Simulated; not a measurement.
# Preparing CaWO4 (I4_1/a) as a host crystal, part 2 of 3

Aim: the runs on the perfect crystal CaWO4 (I4_1/a) that a defect calculation needs first.

Plane-wave PAW DFT, r2SCAN; relaxation of the host's cell and atoms (the session's first sound run).

So far: The starting structure; Host cell relaxation; Primitive cell on a dense mesh; Self-consistent run.

## (5) Defect free supercell relaxed from its symmetric sites

This cell, the one that will hold the defects, is built from the relaxed host. Its coarser k-points can move the atoms a little, so it is relaxed from the symmetric sites, as the reference for the test of stability.

This step: plane-wave PAW DFT, r2SCAN; relaxation of the defect-free supercell from its symmetric sites.

pristine.symmetric/input.yaml reads:

```yaml
crystal:
  lattice:
    - [5.2431229901, 5.2431229901, 0.0]
    - [-5.2431229901, 5.2431229901, 0.0]
    - [0.0, 0.0, 11.3422882984]
  atoms:
    - { symbol: Ca, position: [0.25, 0.25, 0.75] }
    - { symbol: Ca, position: [0.25, 0.75, 0.25] }
    - { symbol: Ca, position: [0.75, 0.25, 0.25] }
    - { symbol: Ca, position: [0.75, 0.75, 0.75] }
    - { symbol: Ca, position: [0.0, 0.0, 0.5] }
    - { symbol: Ca, position: [0.0, 0.5, 0.0] }
    - { symbol: Ca, position: [0.5, 0.0, 0.0] }
    - { symbol: Ca, position: [0.5, 0.5, 0.5] }
    - { symbol: W, position: [0.25, 0.25, 0.25] }
    - { symbol: W, position: [0.25, 0.75, 0.75] }
    - { symbol: W, position: [0.75, 0.25, 0.75] }
    - { symbol: W, position: [0.75, 0.75, 0.25] }
    - { symbol: W, position: [0.0, 0.0, 0.0] }
    - { symbol: W, position: [0.0, 0.5, 0.5] }
    - { symbol: W, position: [0.5, 0.0, 0.5] }
    - { symbol: W, position: [0.5, 0.5, 0.0] }
    - { symbol: O, position: [0.0439050063, 0.1973995701, 0.9140203081] }
    - { symbol: O, position: [0.0439050063, 0.6973995701, 0.4140203081] }
    - { symbol: O, position: [0.5439050063, 0.1973995701, 0.4140203081] }
    - { symbol: O, position: [0.5439050063, 0.6973995701, 0.9140203081] }
    - { symbol: O, position: [0.4560949937, 0.3026004299, 0.9140203081] }
    - { symbol: O, position: [0.4560949937, 0.8026004299, 0.4140203081] }
    - { symbol: O, position: [0.9560949937, 0.3026004299, 0.4140203081] }
    - { symbol: O, position: [0.9560949937, 0.8026004299, 0.9140203081] }
    - { symbol: O, position: [0.2060949937, 0.0526004299, 0.3359796919] }
    - { symbol: O, position: [0.2060949937, 0.5526004299, 0.8359796919] }
    - { symbol: O, position: [0.7060949937, 0.0526004299, 0.8359796919] }
    - { symbol: O, position: [0.7060949937, 0.5526004299, 0.3359796919] }
    - { symbol: O, position: [0.2939050063, 0.4473995701, 0.3359796919] }
    - { symbol: O, position: [0.2939050063, 0.9473995701, 0.8359796919] }
    - { symbol: O, position: [0.7939050063, 0.4473995701, 0.8359796919] }
    - { symbol: O, position: [0.7939050063, 0.9473995701, 0.3359796919] }
    - { symbol: O, position: [0.0526004299, 0.2939050063, 0.1640203081] }
    - { symbol: O, position: [0.0526004299, 0.7939050063, 0.6640203081] }
    - { symbol: O, position: [0.5526004299, 0.2939050063, 0.6640203081] }
    - { symbol: O, position: [0.5526004299, 0.7939050063, 0.1640203081] }
    - { symbol: O, position: [0.4473995701, 0.2060949937, 0.1640203081] }
    - { symbol: O, position: [0.4473995701, 0.7060949937, 0.6640203081] }
    - { symbol: O, position: [0.9473995701, 0.2060949937, 0.6640203081] }
    - { symbol: O, position: [0.9473995701, 0.7060949937, 0.1640203081] }
    - { symbol: O, position: [0.1973995701, 0.4560949937, 0.5859796919] }
    - { symbol: O, position: [0.1973995701, 0.9560949937, 0.0859796919] }
    - { symbol: O, position: [0.6973995701, 0.4560949937, 0.0859796919] }
    - { symbol: O, position: [0.6973995701, 0.9560949937, 0.5859796919] }
    - { symbol: O, position: [0.3026004299, 0.0439050063, 0.5859796919] }
    - { symbol: O, position: [0.3026004299, 0.5439050063, 0.0859796919] }
    - { symbol: O, position: [0.8026004299, 0.0439050063, 0.0859796919] }
    - { symbol: O, position: [0.8026004299, 0.5439050063, 0.5859796919] }
basis:
  ecutwfc: 500
  xc_grid: 2
hamiltonian:
  xc: r2scan
kpoints:
  mp_grid: { grid: [1, 1, 1] }
scf:
  occupations: { method: fermi_dirac, width: 0.01 }
  max_iter: 80
output:
  forces: true
relax:
  f_tol: 0.01
  max_steps: 60
  escape_saddle: false
checkpoint:
  write: "../pristine.symmetric.run"
  compress: false
  write_wavefunctions: false
  write_every: 100000
```

The run is started by

```
> dft run input.yaml --threads 4 --pin off --max-ram 7536MiB --backend cpu --events-out ev --progress --plain --runs-dir out
```

Numbers of over 12 decimals in the logs are rounded to 6 here.

The program printed:

```text
[...]
Crystal: 48 atoms, lattice volume = 623.607 Å³
Basis set: ecut = 500 eV, 15865 PW (Γ), exchange–correlation on 120×120×180 points (8 copies of the dense FFT grid, shifted against one another)
Bands: 240, of which v1, the nominal top of the filled ones, is band 192 counted from 1 (191 counted from 0)
Symmetry: 32 space group operations
[...]
k-points: 1
[...]
SCF iter   1: F=—  HF=-115999.981387 eV  |F-HF|=—  |Δ(HF+E_count)|=         —  Δρ=1.04e-2  dr2=8.40e-1  dr2_τ=3.22e0  ethr=1.77e-3  ⟨swp⟩=6.0  Hψ=1016  notcnv=0  defer=16
[...]
SCF iter   6: F=-116000.629994 eV  HF=-116000.629993 eV  |F-HF|=8.60e-7  |Δ(HF+E_count)|=   5.07e-7  Δρ=1.61e-5  dr2=1.35e-6  dr2_τ=2.40e-7  ethr=6.51e-10  ⟨swp⟩=3.0  Hψ=839  notcnv=0
SCF 1 converged in 6 iterations: F = -116000.629994 eV  dr2 = 1.35e-6
[...]
relax step   1: F+E_penalty+E_count = -116000.62999384 eV  Δ(F+E_penalty+E_count) = +0.000e0 eV  max|allowed force component| = 2.408e-2 eV/Å  Δτ_max = 0.0000 Å  (6 SCF iters, dr2 threshold 2.50e-6 eV, accepted)
[...]
relax step   2: F+E_penalty+E_count = -116000.63165877 eV  Δ(F+E_penalty+E_count) = -1.665e-3 eV  max|allowed force component| = 3.064e-2 eV/Å  Δτ_max = 0.0117 Å  (9 SCF iters, accepted)
SCF iter   1: F=—  HF=-116000.630089 eV  |F-HF|=—  |Δ(HF+E_count)|=         —  Δρ=3.64e-4  dr2=6.00e-4  dr2_τ=2.42e-2  ethr=1.64e-6  ⟨swp⟩=3.0  Hψ=403  notcnv=0  defer=23
[...]
SCF iter   7: F=-116000.633004 eV  HF=-116000.633004 eV  |F-HF|=2.33e-8  |Δ(HF+E_count)|=   4.06e-8  Δρ=4.01e-6  dr2=5.89e-8  dr2_τ=4.21e-9  ethr=2.60e-11  ⟨swp⟩=4.0  Hψ=604  notcnv=0
SCF 3 converged in 7 iterations: F = -116000.633004 eV  dr2 = 5.89e-8
relax step   3: F+E_penalty+E_count = -116000.63300408 eV  Δ(F+E_penalty+E_count) = -1.345e-3 eV  max|allowed force component| = 3.744e-3 eV/Å  Δτ_max = 0.0043 Å  (7 SCF iters, accepted)
[...]
SCF iter   2: F=-116000.633004 eV  HF=-116000.633004 eV  |F-HF|=5.57e-9  |Δ(HF+E_count)|=   4.98e-9  Δρ=1.95e-6  dr2=1.36e-8  dr2_τ=8.00e-10  ethr=1.53e-11  ⟨swp⟩=3.0  Hψ=532  notcnv=0
SCF 4 converged in 2 iterations: F = -116000.633004 eV  dr2 = 1.36e-8
SCF converged after 2 iterations
Free energy (F): -116000.633004 eV
[...]
Internal energy: -116000.633004 eV  (E = F + TS)
E sigma→0 (E₀):  -116000.633004 eV
Fermi energy:    9.233699 eV
[...]
--- Forces (eV/Å), atoms counted from 1 ---
  atom   1  Ca     0.00000000     0.00000000    -0.00000000
  atom   2  Ca    -0.00000000    -0.00000000     0.00000000
  atom   3  Ca     0.00000000    -0.00000000     0.00000000
  atom   4  Ca     0.00000000    -0.00000000     0.00000000
  atom   5  Ca     0.00000000    -0.00000000    -0.00000000
  atom   6  Ca     0.00000000    -0.00000000     0.00000000
  atom   7  Ca     0.00000000    -0.00000000     0.00000000
  atom   8  Ca    -0.00000000    -0.00000000     0.00000000
  atom   9  W     -0.00000000    -0.00000000     0.00000000
  atom  10  W     -0.00000000    -0.00000000     0.00000000
  atom  11  W      0.00000000    -0.00000000    -0.00000000
  atom  12  W     -0.00000000    -0.00000000    -0.00000000
  atom  13  W     -0.00000000    -0.00000000    -0.00000000
  atom  14  W     -0.00000000    -0.00000000    -0.00000000
  atom  15  W     -0.00000000    -0.00000000     0.00000000
  atom  16  W     -0.00000000    -0.00000000    -0.00000000
  atom  17  O      0.00333293    -0.00374959    -0.00147305
  atom  18  O      0.00333293    -0.00374959    -0.00147305
  atom  19  O      0.00333293    -0.00374959    -0.00147305
  atom  20  O      0.00333293    -0.00374959    -0.00147305
  atom  21  O     -0.00333293     0.00374959    -0.00147305
  atom  22  O     -0.00333293     0.00374959    -0.00147305
  atom  23  O     -0.00333293     0.00374959    -0.00147305
  atom  24  O     -0.00333293     0.00374959    -0.00147305
  atom  25  O     -0.00333293     0.00374959     0.00147305
  atom  26  O     -0.00333293     0.00374959     0.00147305
  atom  27  O     -0.00333293     0.00374959     0.00147305
  atom  28  O     -0.00333293     0.00374959     0.00147305
  atom  29  O      0.00333293    -0.00374959     0.00147305
  atom  30  O      0.00333293    -0.00374959     0.00147305
  atom  31  O      0.00333293    -0.00374959     0.00147305
  atom  32  O      0.00333293    -0.00374959     0.00147305
  atom  33  O      0.00374959     0.00333293    -0.00147305
  atom  34  O      0.00374959     0.00333293    -0.00147305
  atom  35  O      0.00374959     0.00333293    -0.00147305
  atom  36  O      0.00374959     0.00333293    -0.00147305
  atom  37  O     -0.00374959    -0.00333293    -0.00147305
  atom  38  O     -0.00374959    -0.00333293    -0.00147305
  atom  39  O     -0.00374959    -0.00333293    -0.00147305
  atom  40  O     -0.00374959    -0.00333293    -0.00147305
  atom  41  O     -0.00374959    -0.00333293     0.00147305
  atom  42  O     -0.00374959    -0.00333293     0.00147305
  atom  43  O     -0.00374959    -0.00333293     0.00147305
  atom  44  O     -0.00374959    -0.00333293     0.00147305
  atom  45  O      0.00374959     0.00333293     0.00147305
  atom  46  O      0.00374959     0.00333293     0.00147305
  atom  47  O      0.00374959     0.00333293     0.00147305
  atom  48  O      0.00374959     0.00333293     0.00147305
  max |Σ_I F_I| component: 3.69e-18 eV/Å
--- Relaxed structure (3 steps of the walk, 3 accepted, 0 SCFs on fresh bases) ---
  F+E_penalty+E_count = -116000.63300408 eV   max|allowed force component| = 3.744e-3 eV/Å
  atoms:
    - { symbol: Ca, position: [0.25, 0.25, 0.75] }
    - { symbol: Ca, position: [0.25, 0.75, 0.25] }
    - { symbol: Ca, position: [0.75, 0.25, 0.25] }
    - { symbol: Ca, position: [0.75, 0.75, 0.75] }
    - { symbol: Ca, position: [0, 0, 0.5] }
    - { symbol: Ca, position: [0.0, 0.5, 0] }
    - { symbol: Ca, position: [0.5, 0.0, 0] }
    - { symbol: Ca, position: [0.5, 0.5, 0.5] }
    - { symbol: W, position: [0.25, 0.25, 0.25] }
    - { symbol: W, position: [0.25, 0.75, 0.75] }
    - { symbol: W, position: [0.75, 0.25, 0.75] }
    - { symbol: W, position: [0.75, 0.75, 0.25] }
    - { symbol: W, position: [0, 0, 0] }
    - { symbol: W, position: [0.0, 0.5, 0.5] }
    - { symbol: W, position: [0.5, 0.0, 0.5] }
    - { symbol: W, position: [0.5, 0.5, 0] }
    - { symbol: O, position: [0.044886, 0.197202, 0.914150] }
    - { symbol: O, position: [0.044886, 0.697202, 0.414150] }
    - { symbol: O, position: [0.544886, 0.197202, 0.414150] }
    - { symbol: O, position: [0.544886, 0.697202, 0.914150] }
    - { symbol: O, position: [0.455114, 0.302798, 0.914150] }
    - { symbol: O, position: [0.455114, 0.802798, 0.414150] }
    - { symbol: O, position: [0.955114, 0.302798, 0.414150] }
    - { symbol: O, position: [0.955114, 0.802798, 0.914150] }
    - { symbol: O, position: [0.205114, 0.052798, 0.335850] }
    - { symbol: O, position: [0.205114, 0.552798, 0.835850] }
    - { symbol: O, position: [0.705114, 0.052798, 0.835850] }
    - { symbol: O, position: [0.705114, 0.552798, 0.335850] }
    - { symbol: O, position: [0.294886, 0.447202, 0.335850] }
    - { symbol: O, position: [0.294886, 0.947202, 0.835850] }
    - { symbol: O, position: [0.794886, 0.447202, 0.835850] }
    - { symbol: O, position: [0.794886, 0.947202, 0.335850] }
    - { symbol: O, position: [0.052798, 0.294886, 0.164150] }
    - { symbol: O, position: [0.052798, 0.794886, 0.664150] }
    - { symbol: O, position: [0.552798, 0.294886, 0.664150] }
    - { symbol: O, position: [0.552798, 0.794886, 0.164150] }
    - { symbol: O, position: [0.447202, 0.205114, 0.164150] }
    - { symbol: O, position: [0.447202, 0.705114, 0.664150] }
    - { symbol: O, position: [0.947202, 0.205114, 0.664150] }
    - { symbol: O, position: [0.947202, 0.705114, 0.164150] }
    - { symbol: O, position: [0.197202, 0.455114, 0.585850] }
    - { symbol: O, position: [0.197202, 0.955114, 0.085850] }
    - { symbol: O, position: [0.697202, 0.455114, 0.085850] }
    - { symbol: O, position: [0.697202, 0.955114, 0.585850] }
    - { symbol: O, position: [0.302798, 0.044886, 0.585850] }
    - { symbol: O, position: [0.302798, 0.544886, 0.085850] }
    - { symbol: O, position: [0.802798, 0.044886, 0.085850] }
    - { symbol: O, position: [0.802798, 0.544886, 0.585850] }
```

The job ended after 11 s (4 threads of Intel Xeon Platinum 8375C at 2.90GHz (Ice Lake), shared host; peak memory 1.1 GiB; 40 s of CPU time).

Relaxation path:

```tsv
step	energy less that of the first step (eV)	largest force component (eV/Å)
1	0.0000	0.0241
2	-0.0017	0.0306
3	-0.0030	0.0037
```

The run keeps the 32 symmetry operations that it works with, so distortions that break them were not tested.

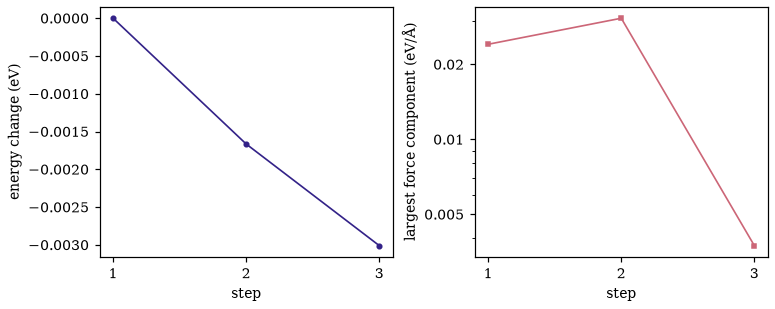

Energy and largest force along the relaxation.

First to last step the energy falls by 0.003 eV; the largest move, 0.008 Å, is that of O44 and 31 other atoms alike.

(Part 2 of 3 ends here.)

[Logs are printed without paths, hosts, clocks, repeated set-up lines and the standing remarks that a program may print on its own settings, such as how far it seeks lower states.]

[Hosts, paths, dates, database ids (printed as entryN), source tags and the programs' standing remarks are cut or masked in the printed files.]

[Runs of the host that timed out are not shown.]

[For some hosts the program warned that the k-mesh of the response run may be too coarse for force constants and the static dielectric constant; such warnings are not always shown.]
